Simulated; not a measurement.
# Bi: biaxial against axial strain

The task, for Bi: strain the cell in the xy plane and along z independently.

Computed with an electronic-structure code (DFT LDA, scalar-relativistic, plane waves, PAW, unless a step's input says otherwise).

## (1) The system as given

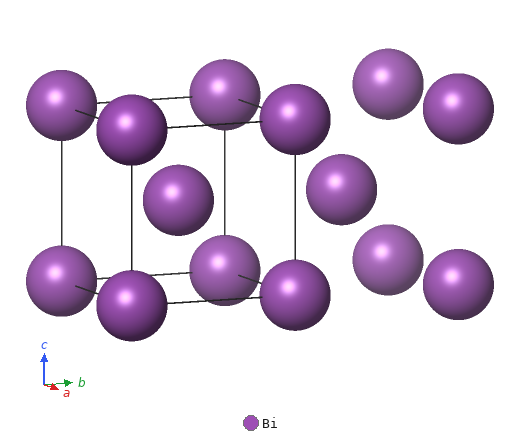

Start, viewed slightly off an axis; bismuth purple. 1×2×1 cells are drawn. Atoms on the faces are drawn again on the opposite ones. The cell drawn here is the conventional one.

Structure file:

```xyz
1
Lattice="-1.9814 1.9814 1.9814 1.9814 -1.9814 1.9814 1.9814 1.9814 -1.9814" Properties=species:S:1:pos:R:3 pbc="T T T"
Bi    0.0000    0.0000    0.0000
```

It goes back to an entry of the Materials Project, which need not be the stable form.

The cell is taken as given, not relaxed at this level.

## (2) The reference cell

The reference gives a free energy of -12085.7471 eV, pressure -3.24 GPa, largest force 0.000 eV/Å and gap on the mesh none (metal). It was computed beforehand with the settings of the runs below.

## (3) The scan: biaxial against axial strain

The cell is strained by p along both x and y and by q along z, with fractional coordinates fixed.

## (4) At p = -0.030, q = -0.030

input.yaml

```yaml
crystal:
  lattice:
    - [-1.9219876158, 1.9219876158, 1.9219876158]
    - [1.9219876158, -1.9219876158, 1.9219876158]
    - [1.9219876158, 1.9219876158, -1.9219876158]
  atoms:
    - { symbol: Bi, position: [0.0, 0.0, 0.0] }
basis:
  ecutwfc: 420
kpoints:
  mp_grid: { grid: [18, 18, 18] }
hamiltonian:
  xc: lda
scf:
  occupations: { method: gaussian, width: 0.15 }
output:
  forces: true
  stress: true
  eigenvalues: true
```

The log of the run, shortened:

```text
Warning: RAYON_NUM_THREADS=1 ignored (pool sized by the plan → 1); use --threads N
[...]
Pseudopotentials: kind: paw
Pseudopotential: Bi, paw, valence charge 15, recommended cutoff 420 eV (normal), Bi.paw
Functional definition: SPW92
[...]
Crystal: 1 atoms, lattice volume = 28.400 Å³
Basis set: ecut = 420 eV, 555 PW (Γ)
Bands: 12, of which v1, the nominal top of the filled ones, is band 8 counted from 1 (7 counted from 0)
Symmetry: 48 space group operations
Space group: Im-3m (ITA 229), of the structure as read, at distance tolerance 3.1e-5 Å
k-points: 195 of 5832
[...]
SCF iter   1: F=—  HF=-12085.760921 eV  |F-HF|=—  |Δ(HF+E_count)|=         —  Δρ=3.32e-3  dr2=1.59e-3  ethr=1.77e-3  ⟨swp⟩=5.0  Hψ=13066  notcnv=0
[...]
SCF iter   6: F=-12085.760034 eV  HF=-12085.760035 eV  |F-HF|=9.99e-8  |Δ(HF+E_count)|=   5.26e-7  Δρ=1.95e-5  dr2=9.26e-8  ethr=6.67e-10  ⟨swp⟩=5.7  Hψ=12056  notcnv=0
[...]
SCF converged after 6 iterations
Free energy (F): -12085.760034 eV
[...]
E sigma→0 (E₀):  -12085.755483 eV
Entropy (-TS):   -0.009103 eV (-9.103 meV/atom)
Fermi energy:    12.974241 eV
[...]
--- Forces (eV/Å), atoms counted from 1 ---
  atom   1  Bi    -0.00000000     0.00000000     0.00000000
[...]
--- Stress (GPa, compression-positive) ---
        2.184442       0.000000       0.000000
        0.000000       2.184442       0.000000
       -0.000000      -0.000000       2.184442
  P = ⅓ Tr σ = 2.1844 GPa (21.844 kbar)
--- Band table (eV; the first three rows and the last of 195) ---
  k-point 0: bands = ["-10.0485", "-10.0485", "-10.0485", "-9.8710", "-9.8710", "-1.2816", "18.6756", "18.6756", "18.6756", "23.3733", "23.4998", "23.4998"]
[...]
```

It took 1.5 s on 1 thread of an x86-64 CPU, shared host; peak memory 0.39 GiB.

## (5) At p = -0.030, q = 0.000

input.yaml

```yaml
crystal:
  lattice:
    - [-1.9219876158, 1.9219876158, 1.9814305318]
    - [1.9219876158, -1.9219876158, 1.9814305318]
    - [1.9219876158, 1.9219876158, -1.9814305318]
  atoms:
    - { symbol: Bi, position: [0.0, 0.0, 0.0] }
basis:
  ecutwfc: 420
kpoints:
  mp_grid: { grid: [18, 18, 18] }
hamiltonian:
  xc: lda
scf:
  occupations: { method: gaussian, width: 0.15 }
output:
  forces: true
  stress: true
  eigenvalues: true
```

The log of the run, shortened:

```text
[...]
SCF converged after 6 iterations
Free energy (F): -12085.765530 eV
[...]
E sigma→0 (E₀):  -12085.761087 eV
Entropy (-TS):   -0.008885 eV (-8.885 meV/atom)
Fermi energy:    12.429608 eV
[...]
--- Forces (eV/Å), atoms counted from 1 ---
  atom   1  Bi    -0.00000000     0.00000000     0.00000000
[...]
--- Stress (GPa, compression-positive) ---
        0.247932      -0.000000       0.000000
       -0.000000       0.247932       0.000000
       -0.000000      -0.000000      -0.090186
  P = ⅓ Tr σ = 0.1352 GPa (1.352 kbar)
--- Band table (eV; the first three rows and the last of 480) ---
  k-point 0: bands = ["-10.5496", "-10.5496", "-10.5388", "-10.3935", "-10.3789", "-1.5805", "17.8190", "17.9434", "17.9434", "22.3958", "22.7334", "23.1136"]
[...]
```

Wall time 3.6 s (1 thread of an x86-64 CPU, shared host); peak memory 0.48 GiB.

## (6) At p = -0.030, q = 0.030

input.yaml

```yaml
crystal:
  lattice:
    - [-1.9219876158, 1.9219876158, 2.0408734478]
    - [1.9219876158, -1.9219876158, 2.0408734478]
    - [1.9219876158, 1.9219876158, -2.0408734478]
  atoms:
    - { symbol: Bi, position: [0.0, 0.0, 0.0] }
basis:
  ecutwfc: 420
kpoints:
  mp_grid: { grid: [18, 18, 18] }
hamiltonian:
  xc: lda
scf:
  occupations: { method: gaussian, width: 0.15 }
output:
  forces: true
  stress: true
  eigenvalues: true
```

The log of the run, shortened:

```text
Warning: RAYON_NUM_THREADS=1 ignored (pool sized by the plan → 1); use --threads N
[...]
[... 3 set-up lines as earlier in the session ...]
[...]
Crystal: 1 atoms, lattice volume = 30.156 Å³
Basis set: ecut = 420 eV, 595 PW (Γ)
Bands: 12, of which v1, the nominal top of the filled ones, is band 8 counted from 1 (7 counted from 0)
Symmetry: 16 space group operations
Space group: I4/mmm (ITA 139), of the structure as read, at distance tolerance 3.1e-5 Å
k-points: 480 of 5832
[...]
SCF iter   1: F=—  HF=-12085.760674 eV  |F-HF|=—  |Δ(HF+E_count)|=         —  Δρ=3.16e-3  dr2=1.53e-3  ethr=1.77e-3  ⟨swp⟩=5.0  Hψ=31873  notcnv=0
[...]
SCF iter   6: F=-12085.759798 eV  HF=-12085.759799 eV  |F-HF|=3.31e-8  |Δ(HF+E_count)|=   1.85e-7  Δρ=1.22e-5  dr2=3.40e-8  ethr=6.67e-10  ⟨swp⟩=7.5  Hψ=29576  notcnv=0
[...]
SCF converged after 6 iterations
Free energy (F): -12085.759798 eV
[...]
E sigma→0 (E₀):  -12085.756010 eV
Entropy (-TS):   -0.007576 eV (-7.576 meV/atom)
Fermi energy:    11.916961 eV
[...]
--- Forces (eV/Å), atoms counted from 1 ---
  atom   1  Bi    -0.00000000     0.00000000     0.00000000
[...]
--- Stress (GPa, compression-positive) ---
       -1.411325       0.000000       0.000000
        0.000000      -1.411325       0.000000
       -0.000000      -0.000000      -1.997167
  P = ⅓ Tr σ = -1.6066 GPa (-16.066 kbar)
--- Band table (eV; the first three rows and the last of 480) ---
  k-point 0: bands = ["-11.0232", "-11.0232", "-11.0056", "-10.8884", "-10.8625", "-1.8657", "17.0421", "17.2318", "17.2318", "21.4678", "22.0325", "22.7792"]
[...]
```

Run time: 3.7 s. Hardware: 1 thread of an x86-64 CPU, shared host; peak memory 0.49 GiB.

## (7) At p = 0.000, q = -0.030

input.yaml

```yaml
crystal:
  lattice:
    - [-1.9814305318, 1.9814305318, 1.9219876158]
    - [1.9814305318, -1.9814305318, 1.9219876158]
    - [1.9814305318, 1.9814305318, -1.9219876158]
  atoms:
    - { symbol: Bi, position: [0.0, 0.0, 0.0] }
basis:
  ecutwfc: 420
kpoints:
  mp_grid: { grid: [18, 18, 18] }
hamiltonian:
  xc: lda
scf:
  occupations: { method: gaussian, width: 0.15 }
output:
  forces: true
  stress: true
  eigenvalues: true
```

The log of the run, shortened:

```text
Warning: RAYON_NUM_THREADS=1 ignored (pool sized by the plan → 1); use --threads N
[...]
[... 3 set-up lines as earlier in the session ...]
[...]
Crystal: 1 atoms, lattice volume = 30.183 Å³
Basis set: ecut = 420 eV, 603 PW (Γ)
Bands: 12, of which v1, the nominal top of the filled ones, is band 8 counted from 1 (7 counted from 0)
[... 2 set-up lines as earlier in the session ...]
k-points: 480 of 5832
[...]
SCF iter   1: F=—  HF=-12085.762227 eV  |F-HF|=—  |Δ(HF+E_count)|=         —  Δρ=3.16e-3  dr2=1.52e-3  ethr=1.77e-3  ⟨swp⟩=5.0  Hψ=31946  notcnv=0
[...]
SCF iter   6: F=-12085.761353 eV  HF=-12085.761353 eV  |F-HF|=4.57e-8  |Δ(HF+E_count)|=   2.71e-7  Δρ=1.41e-5  dr2=4.55e-8  ethr=6.67e-10  ⟨swp⟩=5.8  Hψ=29321  notcnv=0
[...]
SCF converged after 6 iterations
Free energy (F): -12085.761353 eV
[...]
E sigma→0 (E₀):  -12085.756934 eV
Entropy (-TS):   -0.008837 eV (-8.837 meV/atom)
Fermi energy:    11.908124 eV
[...]
--- Forces (eV/Å), atoms counted from 1 ---
  atom   1  Bi    -0.00000000    -0.00000000    -0.00000000
[...]
--- Stress (GPa, compression-positive) ---
       -1.697908       0.000000       0.000000
        0.000000      -1.697908       0.000000
        0.000000      -0.000000      -1.610672
  P = ⅓ Tr σ = -1.6688 GPa (-16.688 kbar)
--- Band table (eV; the first three rows and the last of 480) ---
  k-point 0: bands = ["-11.0392", "-11.0301", "-11.0301", "-10.8962", "-10.8805", "-1.8738", "17.1023", "17.1023", "17.2615", "21.4611", "22.3497", "22.3497"]
[...]
```

It took 3.8 s on 1 thread of an x86-64 CPU, shared host; peak memory 0.5 GiB.

## (8) At p = 0.000, q = 0.030

input.yaml

```yaml
crystal:
  lattice:
    - [-1.9814305318, 1.9814305318, 2.0408734478]
    - [1.9814305318, -1.9814305318, 2.0408734478]
    - [1.9814305318, 1.9814305318, -2.0408734478]
  atoms:
    - { symbol: Bi, position: [0.0, 0.0, 0.0] }
basis:
  ecutwfc: 420
kpoints:
  mp_grid: { grid: [18, 18, 18] }
hamiltonian:
  xc: lda
scf:
  occupations: { method: gaussian, width: 0.15 }
output:
  forces: true
  stress: true
  eigenvalues: true
```

The log of the run, shortened:

```text
[...]
SCF converged after 7 iterations
Free energy (F): -12085.723859 eV
[...]
E sigma→0 (E₀):  -12085.719280 eV
Entropy (-TS):   -0.009158 eV (-9.158 meV/atom)
Fermi energy:    10.918446 eV
[...]
--- Forces (eV/Å), atoms counted from 1 ---
  atom   1  Bi    -0.00000000     0.00000000     0.00000000
[...]
--- Stress (GPa, compression-positive) ---
       -4.459266       0.000000       0.000000
        0.000000      -4.459266       0.000000
       -0.000000      -0.000000      -4.720959
  P = ⅓ Tr σ = -4.5465 GPa (-45.465 kbar)
--- Band table (eV; the first three rows and the last of 480) ---
  k-point 0: bands = ["-11.9624", "-11.9624", "-11.9555", "-11.8468", "-11.8358", "-2.4361", "15.6860", "15.7836", "15.7836", "19.7196", "21.2436", "21.5881"]
[...]
```

Run time: 3.9 s. Hardware: 1 thread of an x86-64 CPU, shared host; peak memory 0.5 GiB.

## (9) Point p = 0.030, q = -0.030

input.yaml

```yaml
crystal:
  lattice:
    - [-2.0408734478, 2.0408734478, 1.9219876158]
    - [2.0408734478, -2.0408734478, 1.9219876158]
    - [2.0408734478, 2.0408734478, -1.9219876158]
  atoms:
    - { symbol: Bi, position: [0.0, 0.0, 0.0] }
basis:
  ecutwfc: 420
kpoints:
  mp_grid: { grid: [18, 18, 18] }
hamiltonian:
  xc: lda
scf:
  occupations: { method: gaussian, width: 0.15 }
output:
  forces: true
  stress: true
  eigenvalues: true
```

The log of the run, shortened:

```text
[...]
SCF converged after 7 iterations
Free energy (F): -12085.724383 eV
[...]
E sigma→0 (E₀):  -12085.720536 eV
Entropy (-TS):   -0.007695 eV (-7.695 meV/atom)
Fermi energy:    10.934440 eV
[...]
--- Forces (eV/Å), atoms counted from 1 ---
  atom   1  Bi    -0.00000000     0.00000000     0.00000000
[...]
--- Stress (GPa, compression-positive) ---
       -4.585821       0.000000       0.000000
        0.000000      -4.585821      -0.000000
       -0.000000      -0.000000      -4.323317
  P = ⅓ Tr σ = -4.4983 GPa (-44.983 kbar)
--- Band table (eV; the first three rows and the last of 480) ---
  k-point 0: bands = ["-11.9552", "-11.9406", "-11.9406", "-11.8425", "-11.8160", "-2.4294", "15.6560", "15.6560", "15.9715", "19.7084", "21.3196", "21.3196"]
[...]
```

Run time: 3.9 s. Hardware: 1 thread of an x86-64 CPU, shared host; peak memory 0.5 GiB.

## (10) At p = 0.030, q = 0.000

input.yaml

```yaml
crystal:
  lattice:
    - [-2.0408734478, 2.0408734478, 1.9814305318]
    - [2.0408734478, -2.0408734478, 1.9814305318]
    - [2.0408734478, 2.0408734478, -1.9814305318]
  atoms:
    - { symbol: Bi, position: [0.0, 0.0, 0.0] }
basis:
  ecutwfc: 420
kpoints:
  mp_grid: { grid: [18, 18, 18] }
hamiltonian:
  xc: lda
scf:
  occupations: { method: gaussian, width: 0.15 }
output:
  forces: true
  stress: true
  eigenvalues: true
```

The log of the run, shortened:

```text
[...]
SCF converged after 6 iterations
Free energy (F): -12085.693407 eV
[...]
E sigma→0 (E₀):  -12085.689044 eV
Entropy (-TS):   -0.008725 eV (-8.725 meV/atom)
Fermi energy:    10.454721 eV
[...]
--- Forces (eV/Å), atoms counted from 1 ---
  atom   1  Bi    -0.00000000     0.00000000    -0.00000000
[...]
--- Stress (GPa, compression-positive) ---
       -5.701666       0.000000       0.000000
        0.000000      -5.701666       0.000000
       -0.000000       0.000000      -5.631562
  P = ⅓ Tr σ = -5.6783 GPa (-56.783 kbar)
--- Band table (eV; the first three rows and the last of 480) ---
  k-point 0: bands = ["-12.4056", "-12.3999", "-12.3999", "-12.3003", "-12.2883", "-2.7064", "15.0475", "15.0475", "15.1722", "18.8998", "20.8918", "20.8918"]
[...]
```

It took 3.8 s on 1 thread of an x86-64 CPU, shared host; peak memory 0.5 GiB.

## (11) Point p = 0.030, q = 0.030

input.yaml

```yaml
crystal:
  lattice:
    - [-2.0408734478, 2.0408734478, 2.0408734478]
    - [2.0408734478, -2.0408734478, 2.0408734478]
    - [2.0408734478, 2.0408734478, -2.0408734478]
  atoms:
    - { symbol: Bi, position: [0.0, 0.0, 0.0] }
basis:
  ecutwfc: 420
kpoints:
  mp_grid: { grid: [18, 18, 18] }
hamiltonian:
  xc: lda
scf:
  occupations: { method: gaussian, width: 0.15 }
output:
  forces: true
  stress: true
  eigenvalues: true
```

The log of the run, shortened:

```text
[...]
SCF converged after 6 iterations
Free energy (F): -12085.655395 eV
[...]
E sigma→0 (E₀):  -12085.650893 eV
Entropy (-TS):   -0.009005 eV (-9.005 meV/atom)
Fermi energy:    10.000586 eV
[...]
--- Forces (eV/Å), atoms counted from 1 ---
  atom   1  Bi    -0.00000000    -0.00000000     0.00000000
[...]
--- Stress (GPa, compression-positive) ---
       -6.651981       0.000000       0.000000
        0.000000      -6.651981       0.000000
        0.000000      -0.000000      -6.651981
  P = ⅓ Tr σ = -6.6520 GPa (-66.520 kbar)
--- Band table (eV; the first three rows and the last of 195) ---
  k-point 0: bands = ["-12.8331", "-12.8331", "-12.8331", "-12.7352", "-12.7352", "-2.9718", "14.4494", "14.4494", "14.4494", "18.1159", "20.5218", "20.5218"]
[...]
```

It took 1.6 s on 1 thread of an x86-64 CPU, shared host; peak memory 0.4 GiB.

## (12) At p = -0.030, q = -0.015

input.yaml

```yaml
crystal:
  lattice:
    - [-1.9219876158, 1.9219876158, 1.9517090738]
    - [1.9219876158, -1.9219876158, 1.9517090738]
    - [1.9219876158, 1.9219876158, -1.9517090738]
  atoms:
    - { symbol: Bi, position: [0.0, 0.0, 0.0] }
basis:
  ecutwfc: 420
kpoints:
  mp_grid: { grid: [18, 18, 18] }
hamiltonian:
  xc: lda
scf:
  occupations: { method: gaussian, width: 0.15 }
output:
  forces: true
  stress: true
  eigenvalues: true
```

The log of the run, shortened:

```text
Warning: RAYON_NUM_THREADS=1 ignored (pool sized by the plan → 1); use --threads N
[...]
[... 3 set-up lines as earlier in the session ...]
[...]
Crystal: 1 atoms, lattice volume = 28.839 Å³
Basis set: ecut = 420 eV, 571 PW (Γ)
Bands: 12, of which v1, the nominal top of the filled ones, is band 8 counted from 1 (7 counted from 0)
[... 2 set-up lines as earlier in the session ...]
k-points: 480 of 5832
[...]
SCF iter   1: F=—  HF=-12085.765228 eV  |F-HF|=—  |Δ(HF+E_count)|=         —  Δρ=3.30e-3  dr2=1.59e-3  ethr=1.77e-3  ⟨swp⟩=5.0  Hψ=32050  notcnv=0
[...]
SCF iter   6: F=-12085.764343 eV  HF=-12085.764343 eV  |F-HF|=3.73e-8  |Δ(HF+E_count)|=   1.58e-7  Δρ=1.23e-5  dr2=3.63e-8  ethr=6.67e-10  ⟨swp⟩=7.4  Hψ=29259  notcnv=0
[...]
SCF converged after 6 iterations
Free energy (F): -12085.764343 eV
[...]
E sigma→0 (E₀):  -12085.759799 eV
Entropy (-TS):   -0.009088 eV (-9.088 meV/atom)
Fermi energy:    12.698989 eV
[...]
--- Forces (eV/Å), atoms counted from 1 ---
  atom   1  Bi    -0.00000000     0.00000000     0.00000000
[...]
--- Stress (GPa, compression-positive) ---
        1.176835       0.000000       0.000000
        0.000000       1.176835       0.000000
        0.000000      -0.000000       0.979880
  P = ⅓ Tr σ = 1.1112 GPa (11.112 kbar)
--- Band table (eV; the first three rows and the last of 480) ---
  k-point 0: bands = ["-10.3026", "-10.3026", "-10.2967", "-10.1358", "-10.1280", "-1.4328", "18.2366", "18.3074", "18.3074", "22.8794", "23.1084", "23.2993"]
[...]
```

It took 3.5 s on 1 thread of an x86-64 CPU, shared host; peak memory 0.48 GiB.

## (13) At p = -0.030, q = 0.015

input.yaml

```yaml
crystal:
  lattice:
    - [-1.9219876158, 1.9219876158, 2.0111519898]
    - [1.9219876158, -1.9219876158, 2.0111519898]
    - [1.9219876158, 1.9219876158, -2.0111519898]
  atoms:
    - { symbol: Bi, position: [0.0, 0.0, 0.0] }
basis:
  ecutwfc: 420
kpoints:
  mp_grid: { grid: [18, 18, 18] }
hamiltonian:
  xc: lda
scf:
  occupations: { method: gaussian, width: 0.15 }
output:
  forces: true
  stress: true
  eigenvalues: true
```

The log of the run, shortened:

```text
Warning: RAYON_NUM_THREADS=1 ignored (pool sized by the plan → 1); use --threads N
[...]
[... 3 set-up lines as earlier in the session ...]
[...]
Crystal: 1 atoms, lattice volume = 29.717 Å³
Basis set: ecut = 420 eV, 595 PW (Γ)
Bands: 12, of which v1, the nominal top of the filled ones, is band 8 counted from 1 (7 counted from 0)
[... 2 set-up lines as earlier in the session ...]
k-points: 480 of 5832
[...]
SCF iter   1: F=—  HF=-12085.764840 eV  |F-HF|=—  |Δ(HF+E_count)|=         —  Δρ=3.20e-3  dr2=1.55e-3  ethr=1.77e-3  ⟨swp⟩=5.0  Hψ=31993  notcnv=0
[...]
SCF iter   6: F=-12085.763960 eV  HF=-12085.763960 eV  |F-HF|=4.99e-8  |Δ(HF+E_count)|=   2.77e-7  Δρ=1.46e-5  dr2=4.88e-8  ethr=6.67e-10  ⟨swp⟩=5.8  Hψ=29370  notcnv=0
[...]
SCF converged after 6 iterations
Free energy (F): -12085.763960 eV
[...]
E sigma→0 (E₀):  -12085.759770 eV
Entropy (-TS):   -0.008380 eV (-8.380 meV/atom)
Fermi energy:    12.167966 eV
[...]
--- Forces (eV/Å), atoms counted from 1 ---
  atom   1  Bi    -0.00000000     0.00000000     0.00000000
[...]
--- Stress (GPa, compression-positive) ---
       -0.628669       0.000000       0.000000
        0.000000      -0.628669       0.000000
        0.000000       0.000000      -1.045855
  P = ⅓ Tr σ = -0.7677 GPa (-7.677 kbar)
--- Band table (eV; the first three rows and the last of 480) ---
  k-point 0: bands = ["-10.7896", "-10.7896", "-10.7752", "-10.6444", "-10.6236", "-1.7248", "17.4215", "17.5845", "17.5845", "21.9249", "22.3753", "22.9408"]
[...]
```

Run time: 3.6 s. Hardware: 1 thread of an x86-64 CPU, shared host; peak memory 0.49 GiB.

## (14) p = -0.015, q = -0.030

input.yaml

```yaml
crystal:
  lattice:
    - [-1.9517090738, 1.9517090738, 1.9219876158]
    - [1.9517090738, -1.9517090738, 1.9219876158]
    - [1.9517090738, 1.9517090738, -1.9219876158]
  atoms:
    - { symbol: Bi, position: [0.0, 0.0, 0.0] }
basis:
  ecutwfc: 420
kpoints:
  mp_grid: { grid: [18, 18, 18] }
hamiltonian:
  xc: lda
scf:
  occupations: { method: gaussian, width: 0.15 }
output:
  forces: true
  stress: true
  eigenvalues: true
```

The log of the run, shortened:

```text
[...]
SCF converged after 6 iterations
Free energy (F): -12085.766050 eV
[...]
E sigma→0 (E₀):  -12085.761406 eV
Entropy (-TS):   -0.009289 eV (-9.289 meV/atom)
Fermi energy:    12.429475 eV
[...]
--- Forces (eV/Å), atoms counted from 1 ---
  atom   1  Bi    -0.00000000     0.00000000     0.00000000
[...]
--- Stress (GPa, compression-positive) ---
        0.068445      -0.000000       0.000000
       -0.000000       0.068445       0.000000
        0.000000      -0.000000       0.177135
  P = ⅓ Tr σ = 0.1047 GPa (1.047 kbar)
--- Band table (eV; the first three rows and the last of 480) ---
  k-point 0: bands = ["-10.5538", "-10.5485", "-10.5485", "-10.3938", "-10.3856", "-1.5825", "17.8724", "17.8724", "17.9524", "22.3972", "22.9083", "22.9083"]
[...]
```

It took 3.6 s on 1 thread of an x86-64 CPU, shared host; peak memory 0.48 GiB.

## (15) Point p = -0.015, q = 0.000

input.yaml

```yaml
crystal:
  lattice:
    - [-1.9517090738, 1.9517090738, 1.9814305318]
    - [1.9517090738, -1.9517090738, 1.9814305318]
    - [1.9517090738, 1.9517090738, -1.9814305318]
  atoms:
    - { symbol: Bi, position: [0.0, 0.0, 0.0] }
basis:
  ecutwfc: 420
kpoints:
  mp_grid: { grid: [18, 18, 18] }
hamiltonian:
  xc: lda
scf:
  occupations: { method: gaussian, width: 0.15 }
output:
  forces: true
  stress: true
  eigenvalues: true
```

The log of the run, shortened:

```text
[...]
SCF converged after 6 iterations
Free energy (F): -12085.761380 eV
[...]
E sigma→0 (E₀):  -12085.756639 eV
Entropy (-TS):   -0.009482 eV (-9.482 meV/atom)
Fermi energy:    11.903968 eV
[...]
--- Forces (eV/Å), atoms counted from 1 ---
  atom   1  Bi    -0.00000000    -0.00000000     0.00000000
[...]
--- Stress (GPa, compression-positive) ---
       -1.647087       0.000000       0.000000
        0.000000      -1.647087       0.000000
       -0.000000      -0.000000      -1.783551
  P = ⅓ Tr σ = -1.6926 GPa (-16.926 kbar)
--- Band table (eV; the first three rows and the last of 480) ---
  k-point 0: bands = ["-11.0388", "-11.0388", "-11.0340", "-10.8950", "-10.8883", "-1.8756", "17.1112", "17.1739", "17.1739", "21.4656", "22.3285", "22.5105"]
[...]
```

Wall time 3.6 s (1 thread of an x86-64 CPU, shared host); peak memory 0.49 GiB.

## (16) p = -0.015, q = 0.030

input.yaml

```yaml
crystal:
  lattice:
    - [-1.9517090738, 1.9517090738, 2.0408734478]
    - [1.9517090738, -1.9517090738, 2.0408734478]
    - [1.9517090738, 1.9517090738, -2.0408734478]
  atoms:
    - { symbol: Bi, position: [0.0, 0.0, 0.0] }
basis:
  ecutwfc: 420
kpoints:
  mp_grid: { grid: [18, 18, 18] }
hamiltonian:
  xc: lda
scf:
  occupations: { method: gaussian, width: 0.15 }
output:
  forces: true
  stress: true
  eigenvalues: true
```

The log of the run, shortened:

```text
[...]
SCF converged after 7 iterations
Free energy (F): -12085.746439 eV
[...]
E sigma→0 (E₀):  -12085.742121 eV
Entropy (-TS):   -0.008636 eV (-8.636 meV/atom)
Fermi energy:    11.407369 eV
[...]
--- Forces (eV/Å), atoms counted from 1 ---
  atom   1  Bi    -0.00000000     0.00000000     0.00000000
[...]
--- Stress (GPa, compression-positive) ---
       -3.080981       0.000000      -0.000000
        0.000000      -3.080981      -0.000000
        0.000000       0.000000      -3.451628
  P = ⅓ Tr σ = -3.2045 GPa (-32.045 kbar)
--- Band table (eV; the first three rows and the last of 480) ---
  k-point 0: bands = ["-11.5019", "-11.5019", "-11.4903", "-11.3769", "-11.3589", "-2.1555", "16.3484", "16.4928", "16.4928", "20.5753", "21.6292", "22.1665"]
[...]
```

Wall time 3.8 s (1 thread of an x86-64 CPU, shared host); peak memory 0.49 GiB.

[end of part 1 of 2]
